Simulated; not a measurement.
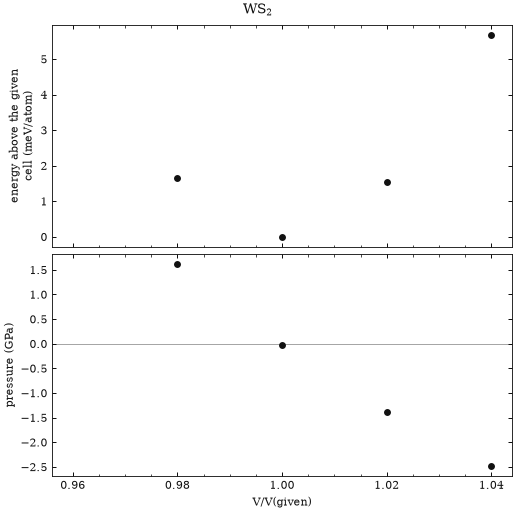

The figure shows the energy above the given cell and pressure against V/V(given) for WS₂, space group R3m (No. 160).

Cell as given: a = 6.142 Å, b = 6.142 Å, c = 6.142 Å, α = 30.07°, β = 30.07°, γ = 30.07°; 3 atoms.

Calculation: plane-wave density functional theory, PAW datasets, Gaussian smearing 0.05 eV: equation of state, the given zero-pressure cell scaled in volume with shape and atoms relaxed. Level: BLYP with D3(BJ), collinear spin. The state reached is without moments.

```json
{"setting": "exact exchange fraction", "value": "0"}
{"setting": "fraction rule", "value": "fixed"}
{"setting": "exchange screening", "value": "0 1/Å"}
{"setting": "wave cutoff", "value": "420 eV"}
{"setting": "k mesh", "value": "8×8×8"}
```

V(given) is 17.18 Å³/atom.

The point at V/V(given) 0.96 is left out of the plot. What does the calculation give there?

| V/V(given) | energy above the given cell (meV/atom) | pressure (GPa) |
| --- | --- | --- |
| 0.96 | 7.02 | 3.49 |

Limits of the calculation: no spin-orbit coupling, which matters for these elements; in some of the runs the starting moments died away.

Cost: 5 of the runs behind this (inputs of 3 atoms) took 18 to 25 s of wall time each (median 22 s), on 4 threads of Arm Neoverse V1. Launch command: `dft run input.yaml --threads 4 --pin off --max-ram 8192MiB --backend cpu --events-out ev --progress --plain --runs-dir out`. The hosts were shared with other jobs. The program was a development build.
